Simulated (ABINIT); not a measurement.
# BaHfO₃: electron bands

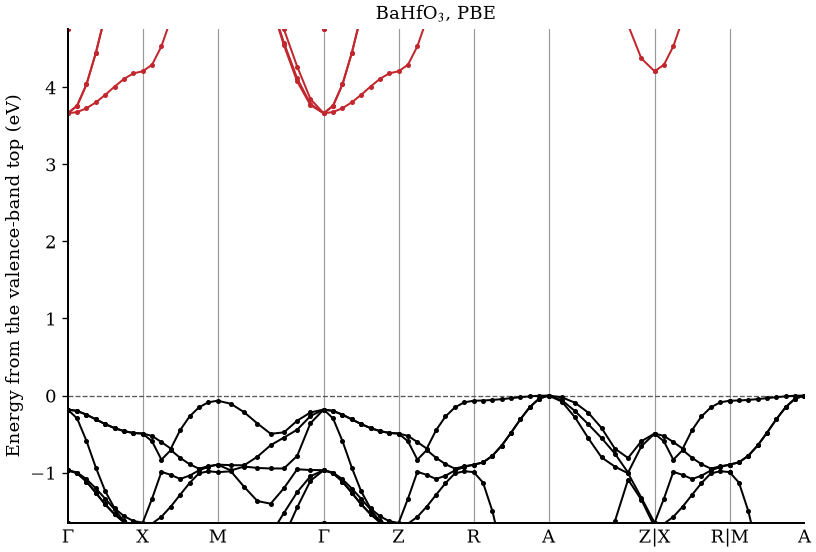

BaHfO₃ in the tetragonal space group P4mm, with a = 4.170 Å and c = 4.170 Å. The plot shows bands computed with PBE in ABINIT (a plane-wave cutoff of 980 eV). Dots are the computed points. Zero is the top of the valence band.

On the lines shown, the highest filled state is at A, the lowest empty one at Γ. The gap between them is 3.66 eV and indirect; the smallest vertical gap is 3.84 eV, at Γ. Gaps from PBE tend to fall short of measured ones, often by a third or more. The run leaves out spin–orbit coupling, which for Hf splits and shifts bands noticeably. The run says nothing on whether this crystal structure is the stable one.

| point | highest filled (eV) | lowest empty (eV) | difference (eV) |
| --- | --- | --- | --- |
| Γ | −0.18 | 3.66 | 3.84 |
| X | −0.49 | 4.21 | 4.70 |
| M | −0.07 | 6.33 | 6.39 |
| Z | −0.49 | 4.21 | 4.70 |
| R | −0.07 | 6.32 | 6.39 |
| A | 0.00 | 6.10 | 6.10 |

Some of these levels lie outside the frame of the plot.

Measured cost of this study's runs, whether or not they are used above (ABINIT, PBE, BaHfO3, 5 atoms, cutoff 36 Ha), all on 8 MPI ranks of Arm Neoverse V2, shared host:

| run | k-mesh | wall time |
| --- | --- | --- |
| SCF | 6×6×6 | 37 s |
| bands | – | 31 s |

Each time is that of one step. Some steps read the files of earlier runs, which need not all be listed here.
